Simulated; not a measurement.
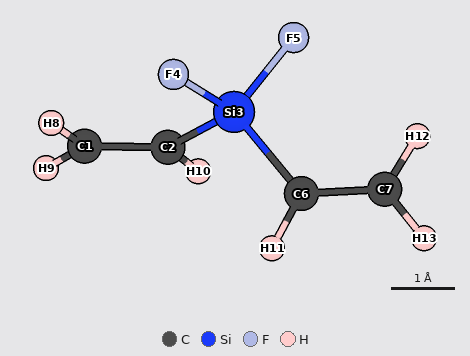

Figure 1. The starting structure (ball-and-stick view, seen at a tilt; atoms are numbered from 1 in the order of the input).

## Run report: C$_{4}$H$_{6}$F$_{2}$Si, molecular dynamics (part 1 of 3)

- system: C$_{4}$H$_{6}$F$_{2}$Si
- method: RKS BLYP/6-31G*

The geometry comes from this level: PBE0-D4/def2-TZVP. Figures and captions count atoms from 1; the log counts them from 0 in places.

Input file:
```yaml
crystal:
  periodic: [false, false, false]
  atoms:
    - {symbol: C, position_ang: [-0.318370, -2.570346, 0.530646]}
    - {symbol: C, position_ang: [0.279321, -1.555701, -0.089629]}
    - {symbol: Si, position_ang: [-0.559813, 0.053449, -0.397181]}
    - {symbol: F, position_ang: [-2.073734, -0.098774, 0.074544]}
    - {symbol: F, position_ang: [-0.584087, 0.359425, -1.960330]}
    - {symbol: C, position_ang: [0.210807, 1.501741, 0.437512]}
    - {symbol: C, position_ang: [0.734478, 2.523685, -0.235452]}
    - {symbol: H, position_ang: [-1.347377, -2.502191, 0.870799]}
    - {symbol: H, position_ang: [0.190214, -3.511078, 0.721589]}
    - {symbol: H, position_ang: [1.313462, -1.676740, -0.407868]}
    - {symbol: H, position_ang: [0.260609, 1.514597, 1.525042]}
    - {symbol: H, position_ang: [0.713830, 2.560337, -1.320547]}
    - {symbol: H, position_ang: [1.201160, 3.366996, 0.265673]}
basis:
  gaussian: {orbitals: "6-31G*"}
hamiltonian: {xc: {name: BLYP}}
md: {timestep: 0.5 fs, n_steps: 50, ensemble: nve, temperature: 1000, initial_velocities: maxwell_boltzmann, seed: 893}
```

Hardware: 4 threads of Arm Neoverse V2, 23 GiB of memory available, shared host.

Launch command:
```bash
dft run in.yaml --threads 4 --pin off --events-out ev --progress --plain --max-ram 11315MiB
```

Log:
```
Functional definition: BLYP
  name "BLYP"
  cite "Becke, Phys. Rev. A 38, 3098 (1988) doi:10.1103/PhysRevA.38.3098"
  cite "Lee, Yang & Parr, Phys. Rev. B 37, 785 (1988) doi:10.1103/PhysRevB.37.785"
  parameter beta = 0.0042
  parameter a = 0.04918
  parameter b = 0.132
  parameter c = 0.2533
  parameter d = 0.349
  exchange = b88_x(beta = beta)
  correlation = lyp_c(a = a, b = b, c = c, d = d)
1378 factors; their error is unknown
mean field evaluation 1: about -17543.1100 eV, gradient 7.7e1 eV
mean field evaluation 2: about -17530.4185 eV, gradient 1.1e2 eV
mean field evaluation 4: about -17556.2345 eV, gradient 6.6e0 eV
mean field evaluation 8: about -17556.3176 eV, gradient 1.0e-1 eV
mean field evaluation 16: about -17556.2023 eV, gradient 7.3e-4 eV
mean field -17556.20232048 eV, -645.1785352564 hartree, gradient 4.3e-5 eV, S^2 0.000000; 0 other end points of the search recorded, 0 dependent functions left out
the calculation of the forces begins
reference -17556.20265665 eV, -645.1785476104 hartree; 31, 31 occupied and 90, 90 virtual orbitals, 1378 factors
md step     0: t =     0.00 fs  T =  1000.0 K  F+E_penalty+E_count = -17556.20232048 eV  E_kin = 1.421860 eV  conserved = -17554.78046050 eV  (29 SCF iters)
these checks for a lower state are left out or cut short: starts, cluster_reference, orbital_swaps, neighbouring_geometries, increment
1378 factors; their error is unknown
mean field -17556.21209520 eV, -645.1788944708 hartree, gradient 9.4e-6 eV, S^2 0.000000; 0 other end points of the search recorded, 0 dependent functions left out
the calculation of the forces begins
reference -17556.21243232 eV, -645.1789068597 hartree; 31, 31 occupied and 90, 90 virtual orbitals, 1378 factors
md step     1: t =     0.50 fs  T =  1006.9 K  F+E_penalty+E_count = -17556.21209520 eV  E_kin = 1.431603 eV  conserved = -17554.78049255 eV  (33 SCF iters)
[... from here on the SCF iterations and repeated set-up lines of each step are left out, up to the last step ...]
md step     2: t =     1.00 fs  T =   993.7 K  F+E_penalty+E_count = -17556.19315093 eV  E_kin = 1.412947 eV  conserved = -17554.78020391 eV  (32 SCF iters)
md step     3: t =     1.50 fs  T =   963.7 K  F+E_penalty+E_count = -17556.15000481 eV  E_kin = 1.370292 eV  conserved = -17554.77971308 eV  (32 SCF iters)
md step     4: t =     2.00 fs  T =   922.3 K  F+E_penalty+E_count = -17556.09051686 eV  E_kin = 1.311359 eV  conserved = -17554.77915782 eV  (33 SCF iters)
md step     5: t =     2.50 fs  T =   875.6 K  F+E_penalty+E_count = -17556.02368525 eV  E_kin = 1.245029 eV  conserved = -17554.77865645 eV  (32 SCF iters)
md step     6: t =     3.00 fs  T =   829.5 K  F+E_penalty+E_count = -17555.95771075 eV  E_kin = 1.179421 eV  conserved = -17554.77829009 eV  (32 SCF iters)
md step     7: t =     3.50 fs  T =   788.1 K  F+E_penalty+E_count = -17555.89863473 eV  E_kin = 1.120532 eV  conserved = -17554.77810321 eV  (33 SCF iters)
md step     8: t =     4.00 fs  T =   753.6 K  F+E_penalty+E_count = -17555.84958392 eV  E_kin = 1.071474 eV  conserved = -17554.77810944 eV  (33 SCF iters)
md step     9: t =     4.50 fs  T =   726.0 K  F+E_penalty+E_count = -17555.81054243 eV  E_kin = 1.032247 eV  conserved = -17554.77829592 eV  (34 SCF iters)
md step    10: t =     5.00 fs  T =   703.3 K  F+E_penalty+E_count = -17555.77860127 eV  E_kin = 0.999984 eV  conserved = -17554.77861703 eV  (34 SCF iters)
md step    11: t =     5.50 fs  T =   682.0 K  F+E_penalty+E_count = -17555.74875629 eV  E_kin = 0.969771 eV  conserved = -17554.77898519 eV  (34 SCF iters)
md step    12: t =     6.00 fs  T =   658.4 K  F+E_penalty+E_count = -17555.71536505 eV  E_kin = 0.936095 eV  conserved = -17554.77927009 eV  (34 SCF iters)
md step    13: t =     6.50 fs  T =   629.4 K  F+E_penalty+E_count = -17555.67421237 eV  E_kin = 0.894883 eV  conserved = -17554.77932943 eV  (34 SCF iters)
md step    14: t =     7.00 fs  T =   594.7 K  F+E_penalty+E_count = -17555.62467868 eV  E_kin = 0.845605 eV  conserved = -17554.77907361 eV  (34 SCF iters)
md step    15: t =     7.50 fs  T =   557.3 K  F+E_penalty+E_count = -17555.57096925 eV  E_kin = 0.792416 eV  conserved = -17554.77855358 eV  (34 SCF iters)
md step    16: t =     8.00 fs  T =   522.7 K  F+E_penalty+E_count = -17555.52119348 eV  E_kin = 0.743207 eV  conserved = -17554.77798674 eV  (34 SCF iters)
md step    17: t =     8.50 fs  T =   496.8 K  F+E_penalty+E_count = -17555.48401242 eV  E_kin = 0.706353 eV  conserved = -17554.77765939 eV  (33 SCF iters)
md step    18: t =     9.00 fs  T =   482.9 K  F+E_penalty+E_count = -17555.46436703 eV  E_kin = 0.686626 eV  conserved = -17554.77774109 eV  (34 SCF iters)
md step    19: t =     9.50 fs  T =   480.2 K  F+E_penalty+E_count = -17555.46096196 eV  E_kin = 0.682790 eV  conserved = -17554.77817180 eV  (33 SCF iters)
md step    20: t =    10.00 fs  T =   484.2 K  F+E_penalty+E_count = -17555.46712426 eV  E_kin = 0.688398 eV  conserved = -17554.77872588 eV  (34 SCF iters)
md step    21: t =    10.50 fs  T =   488.8 K  F+E_penalty+E_count = -17555.47414707 eV  E_kin = 0.694970 eV  conserved = -17554.77917706 eV  (34 SCF iters)
md step    22: t =    11.00 fs  T =   489.0 K  F+E_penalty+E_count = -17555.47475425 eV  E_kin = 0.695345 eV  conserved = -17554.77940960 eV  (34 SCF iters)
md step    23: t =    11.50 fs  T =   482.2 K  F+E_penalty+E_count = -17555.46499828 eV  E_kin = 0.685578 eV  conserved = -17554.77942070 eV  (34 SCF iters)
md step    24: t =    12.00 fs  T =   467.8 K  F+E_penalty+E_count = -17555.44444542 eV  E_kin = 0.665179 eV  conserved = -17554.77926663 eV  (34 SCF iters)
md step    25: t =    12.50 fs  T =   447.6 K  F+E_penalty+E_count = -17555.41538436 eV  E_kin = 0.636370 eV  conserved = -17554.77901428 eV  (34 SCF iters)
md step    26: t =    13.00 fs  T =   424.1 K  F+E_penalty+E_count = -17555.38178202 eV  E_kin = 0.603061 eV  conserved = -17554.77872069 eV  (34 SCF iters)
md step    27: t =    13.50 fs  T =   400.8 K  F+E_penalty+E_count = -17555.34833274 eV  E_kin = 0.569899 eV  conserved = -17554.77843417 eV  (34 SCF iters)
md step    28: t =    14.00 fs  T =   380.8 K  F+E_penalty+E_count = -17555.31963435 eV  E_kin = 0.541433 eV  conserved = -17554.77820100 eV  (34 SCF iters)
md step    29: t =    14.50 fs  T =   366.7 K  F+E_penalty+E_count = -17555.29940893 eV  E_kin = 0.521340 eV  conserved = -17554.77806877 eV  (34 SCF iters)
md step    30: t =    15.00 fs  T =   359.8 K  F+E_penalty+E_count = -17555.28973300 eV  E_kin = 0.511653 eV  conserved = -17554.77808028 eV  (34 SCF iters)
md step    31: t =    15.50 fs  T =   360.2 K  F+E_penalty+E_count = -17555.29038243 eV  E_kin = 0.512124 eV  conserved = -17554.77825857 eV  (34 SCF iters)
md step    32: t =    16.00 fs  T =   365.7 K  F+E_penalty+E_count = -17555.29853251 eV  E_kin = 0.519947 eV  conserved = -17554.77858523 eV  (34 SCF iters)
md step    33: t =    16.50 fs  T =   372.8 K  F+E_penalty+E_count = -17555.30912289 eV  E_kin = 0.530139 eV  conserved = -17554.77898382 eV  (34 SCF iters)
md step    34: t =    17.00 fs  T =   377.5 K  F+E_penalty+E_count = -17555.31611900 eV  E_kin = 0.536799 eV  conserved = -17554.77932009 eV  (34 SCF iters)
md step    35: t =    17.50 fs  T =   376.4 K  F+E_penalty+E_count = -17555.31462171 eV  E_kin = 0.535186 eV  conserved = -17554.77943559 eV  (34 SCF iters)
md step    36: t =    18.00 fs  T =   368.5 K  F+E_penalty+E_count = -17555.30324805 eV  E_kin = 0.524022 eV  conserved = -17554.77922646 eV  (34 SCF iters)
md step    37: t =    18.50 fs  T =   356.5 K  F+E_penalty+E_count = -17555.28557724 eV  E_kin = 0.506839 eV  conserved = -17554.77873816 eV  (55 SCF iters)
md step    38: t =    19.00 fs  T =   345.4 K  F+E_penalty+E_count = -17555.26930682 eV  E_kin = 0.491111 eV  conserved = -17554.77819631 eV  (34 SCF iters)
md step    39: t =    19.50 fs  T =   341.0 K  F+E_penalty+E_count = -17555.26279232 eV  E_kin = 0.484898 eV  conserved = -17554.77789410 eV  (34 SCF iters)
md step    40: t =    20.00 fs  T =   346.5 K  F+E_penalty+E_count = -17555.27068198 eV  E_kin = 0.492693 eV  conserved = -17554.77798886 eV  (34 SCF iters)
md step    41: t =    20.50 fs  T =   360.9 K  F+E_penalty+E_count = -17555.29158508 eV  E_kin = 0.513194 eV  conserved = -17554.77839158 eV  (34 SCF iters)
md step    42: t =    21.00 fs  T =   380.1 K  F+E_penalty+E_count = -17555.31935855 eV  E_kin = 0.540504 eV  conserved = -17554.77885491 eV  (34 SCF iters)
md step    43: t =    21.50 fs  T =   399.2 K  F+E_penalty+E_count = -17555.34672111 eV  E_kin = 0.567550 eV  conserved = -17554.77917153 eV  (34 SCF iters)
md step    44: t =    22.00 fs  T =   414.4 K  F+E_penalty+E_count = -17555.36843379 eV  E_kin = 0.589159 eV  conserved = -17554.77927495 eV  (33 SCF iters)
md step    45: t =    22.50 fs  T =   424.3 K  F+E_penalty+E_count = -17555.38248602 eV  E_kin = 0.603282 eV  conserved = -17554.77920418 eV  (34 SCF iters)
md step    46: t =    23.00 fs  T =   429.5 K  F+E_penalty+E_count = -17555.38965477 eV  E_kin = 0.610627 eV  conserved = -17554.77902779 eV  (34 SCF iters)
md step    47: t =    23.50 fs  T =   431.7 K  F+E_penalty+E_count = -17555.39254480 eV  E_kin = 0.613752 eV  conserved = -17554.77879269 eV  (34 SCF iters)
md step    48: t =    24.00 fs  T =   433.4 K  F+E_penalty+E_count = -17555.39481994 eV  E_kin = 0.616288 eV  conserved = -17554.77853153 eV  (34 SCF iters)
md step    49: t =    24.50 fs  T =   437.7 K  F+E_penalty+E_count = -17555.40062992 eV  E_kin = 0.622351 eV  conserved = -17554.77827887 eV  (34 SCF iters)
these checks for a lower state are left out or cut short: starts, cluster_reference, orbital_swaps, neighbouring_geometries, increment
1378 factors; their error is unknown
mean field evaluation 416: about -17555.5345 eV, gradient 4.0e-3 eV
mean field -17555.41400305 eV, -645.1495651251 hartree, gradient 1.3e-5 eV, S^2 0.000000; 0 other end points of the search recorded, 0 dependent functions left out
the calculation of the forces begins
reference -17555.41434667 eV, -645.1495777528 hartree; 31, 31 occupied and 90, 90 virtual orbitals, 1378 factors
1378 factors; their error is unknown
mean field evaluation 448: about -17555.4140 eV, gradient 9.4e-5 eV
mean field -17555.41400305 eV, -645.1495651251 hartree, gradient 1.4e-5 eV, S^2 0.000000; 1 other end points of the search recorded, 0 dependent functions left out
the calculation of the forces begins
reference -17555.41434667 eV, -645.1495777528 hartree; 31, 31 occupied and 90, 90 virtual orbitals, 1378 factors
md step    50: t =    25.00 fs  T =   447.2 K  F+E_penalty+E_count = -17555.41400305 eV  E_kin = 0.635921 eV  conserved = -17554.77808195 eV  (54 SCF iters)
```

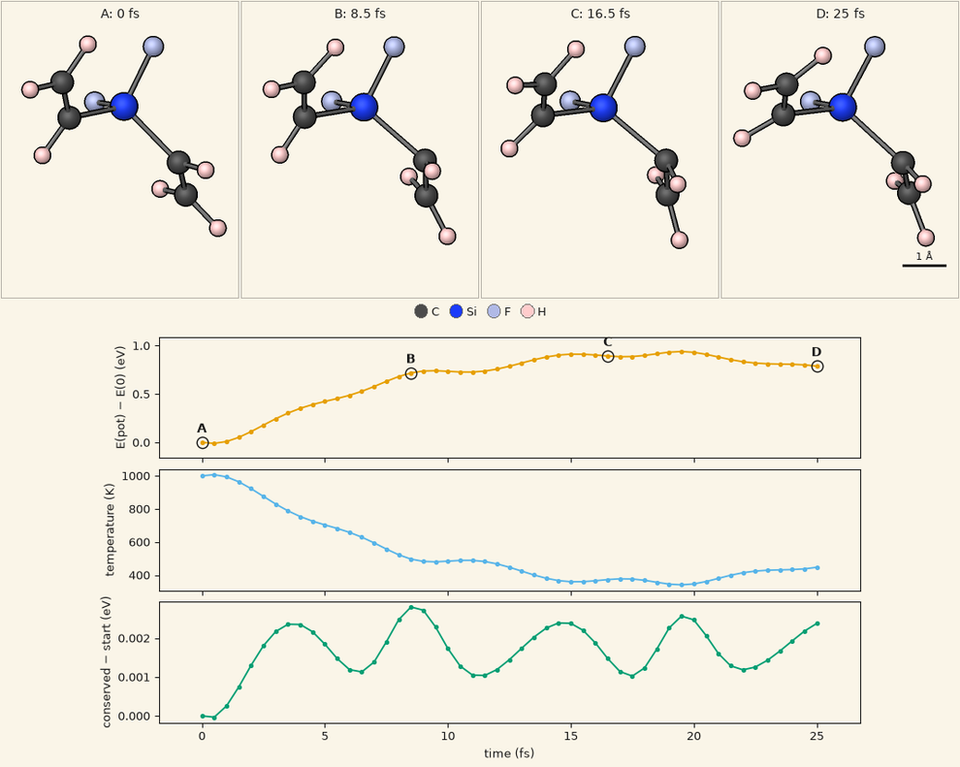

Figure 2. Frames of the molecular dynamics (ball-and-stick, seen at a tilt) above the curves, on which the letters mark them. The trajectory kept here has 51 frames over 25 fs. The temperature starts at 1000 K, ranges from 341 to 1007 K and averages 390 K over the second half. The potential energy ends 0.788 eV above its first value. The conserved quantity stays within 0.0028 eV. After an unweighted best fit of the last frame on the first, the root-mean-square displacement is 0.27 Å, and H10 has moved furthest (0.50 Å).

```
Total energy: -17555.41434667 eV, -645.1495777528 hartree
Atom 0 at    -0.287731    -2.554594     0.714865 Å, force     1.152487    -0.256626    -0.421812 eV/Å
Atom 1 at     0.259525    -1.678592    -0.175857 Å, force     0.138937     0.002995    -0.953722 eV/Å
Atom 2 at    -0.541760     0.092952    -0.484284 Å, force    -0.609230    -1.311411     1.646464 eV/Å
Atom 3 at    -2.081219    -0.093362     0.115182 Å, force     0.591004     0.076507    -0.764070 eV/Å
Atom 4 at    -0.566650     0.355983    -2.111328 Å, force     0.007409     0.258510     1.050550 eV/Å
Atom 5 at     0.186023     1.522740     0.585949 Å, force    -0.009605    -1.282788    -0.585312 eV/Å
Atom 6 at     0.666051     2.530987    -0.138290 Å, force     1.801317     1.656308    -0.190213 eV/Å
Atom 7 at    -1.205603    -2.216756     1.203981 Å, force     0.070079    -0.532795     0.524793 eV/Å
Atom 8 at     0.224879    -3.575933     0.939512 Å, force    -1.214221     1.549038    -0.319528 eV/Å
Atom 9 at     1.093248    -2.067236    -0.845854 Å, force    -0.522143     0.693061     0.849604 eV/Å
Atom 10 at     0.586969     1.512045     1.629866 Å, force    -0.490959    -0.776644    -0.572440 eV/Å
Atom 11 at     0.404767     2.786249    -1.182024 Å, force     0.167359    -0.318878     0.266888 eV/Å
Atom 12 at     1.518533     3.115181     0.322022 Å, force    -1.082434     0.242725    -0.531203 eV/Å
Dipole moment:     0.427780     0.030510     0.171760 e Å
```

Trajectory as extended XYZ (Å, eV, eV/Å), 36 of the 51 frames kept, from step=0 to step=50:
```
13
Properties=species:S:1:pos:R:3:forces:R:3 step=0 time_fs=0.0 energy=-17556.20232 temperature=1000.0
C    -0.3184   -2.5703    0.5306   -0.2978  -0.5663   0.3282
C     0.2793   -1.5557   -0.0896    0.3869   0.5208  -0.3190
Si   -0.5598    0.0534   -0.3972    0.6903  -0.0689   0.4901
F    -2.0737   -0.0988    0.0745   -1.1789  -0.1180   0.3950
F    -0.5841    0.3594   -1.9603    0.0070   0.2350  -1.2267
C     0.2108    1.5017    0.4375   -0.2435  -0.5351   0.4206
C     0.7345    2.5237   -0.2355    0.2867   0.5675  -0.3359
H    -1.3474   -2.5022    0.8708   -0.3091  -0.0352   0.1170
H     0.1902   -3.5111    0.7216    0.1104  -0.3370   0.0938
H     1.3135   -1.6767   -0.4079    0.3469  -0.0512  -0.1071
H     0.2606    1.5146    1.5250    0.0178   0.0147   0.3660
H     0.7138    2.5603   -1.3205    0.0151   0.0645  -0.3258
H     1.2012    3.3670    0.2657    0.1681   0.3091   0.1037
13
Properties=species:S:1:pos:R:3:forces:R:3 step=1 time_fs=0.5 energy=-17556.21209 temperature=1006.9
C    -0.3206   -2.5711    0.5370    0.3193  -0.8389   0.1841
C     0.2794   -1.5605   -0.0947    0.6137   0.4673  -0.2757
Si   -0.5593    0.0541   -0.3972    0.7316   0.0116   0.2713
F    -2.0724   -0.0979    0.0755   -1.2097  -0.1414   0.3945
F    -0.5839    0.3595   -1.9672    0.0068   0.1955  -0.9859
C     0.2054    1.5081    0.4439   -0.2321  -0.7960   0.4415
C     0.7353    2.5228   -0.2345    0.3451   0.7962  -0.2339
H    -1.3419   -2.4882    0.8791   -0.4786  -0.1108   0.1899
H     0.2052   -3.5239    0.7199   -0.2396   0.1330   0.0611
H     1.3264   -1.6786   -0.4081   -0.0066  -0.0417  -0.0414
H     0.2684    1.4776    1.5348    0.0514   0.1602   0.2168
H     0.6894    2.5626   -1.3218    0.0353   0.0570  -0.2134
H     1.2211    3.3685    0.2609    0.0634   0.1079  -0.0089
13
Properties=species:S:1:pos:R:3:forces:R:3 step=3 time_fs=1.5 energy=-17556.15000 temperature=963.7
C    -0.3246   -2.5733    0.5499    1.3189  -1.1541  -0.1375
C     0.2798   -1.5699   -0.1051    0.9637   0.3296  -0.1252
Si   -0.5581    0.0553   -0.3973    0.7770   0.1631  -0.1497
F    -2.0701   -0.0963    0.0777   -1.2459  -0.1862   0.3854
F    -0.5835    0.3597   -1.9813    0.0068   0.1197  -0.5152
C     0.1945    1.5204    0.4569   -0.1510  -1.2692   0.6120
C     0.7372    2.5217   -0.2328    0.4376   1.1741  -0.1078
H    -1.3346   -2.4612    0.8972   -0.6730  -0.2492   0.2861
H     0.2327   -3.5475    0.7170   -0.8275   0.8676   0.0489
H     1.3515   -1.6826   -0.4086   -0.6299  -0.0336   0.0576
H     0.2845    1.4051    1.5553    0.0876   0.4714  -0.2238
H     0.6409    2.5675   -1.3255    0.0995   0.0462   0.0912
H     1.2610    3.3718    0.2511   -0.1637  -0.2792  -0.2219
```

The run behind this (13 atoms in its input) took 73 s on 4 threads of Arm Neoverse V2. The machine was shared, and the program was a development build.
